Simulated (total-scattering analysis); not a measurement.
# Which pairs make the peaks of G(r)? The case of liquid MnAl₂O₄

448 atoms of liquid MnAl₂O₄ at 2990 K were simulated by classical molecular dynamics, Morse and Coulomb pair potential with partial charges (Pedone, Malavasi, Menziani, Cormack and Segre, J. Phys. Chem. B 110, 11780 (2006)). The density is 3.20 g/cm³. All curves are averages over 5.2 ps.

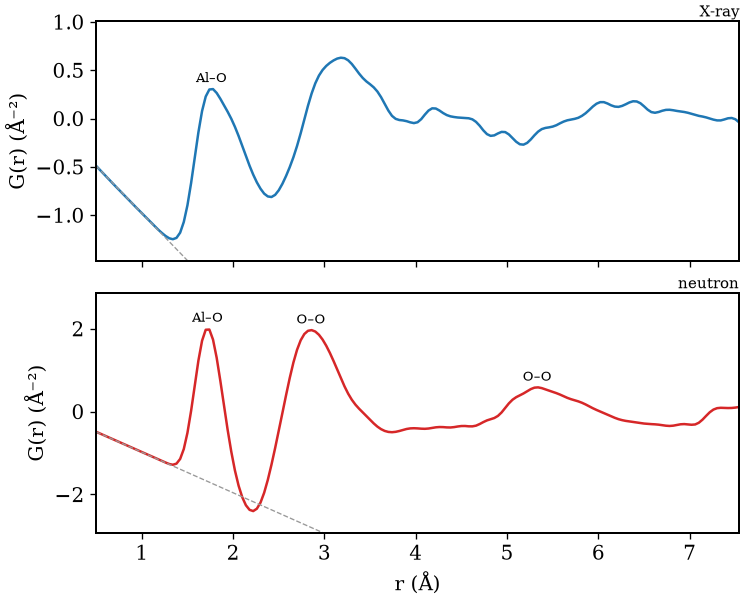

In the X-ray curve the peak at 1.76 Å comes mainly from Al–O pairs. In the neutron curve the peak at 1.72 Å comes mainly from Al–O pairs, that at 2.85 Å from O–O pairs and that at 5.33 Å from O–O pairs. Mn–O has 23 % of the weight for X-rays at Q = 0 and −25 % for neutrons. The Mn–O bonds show as a dip at 2.21 Å in the neutron curve, because Mn scatters neutrons with a negative length. The dashed line is −4πρ₀r, with 0.0780 atoms per Å³; G(r) runs along it at small r, where there are no pairs. The curves include the broadening of a measurement up to Q = 30 Å⁻¹ with a Lorch window.

Cost of the run (LAMMPS, dynamics of 58090 steps in all, MnAl2O4, 448 atoms): 84 s of wall time on 1 thread of AMD EPYC 9R45 (Zen 5), shared host.
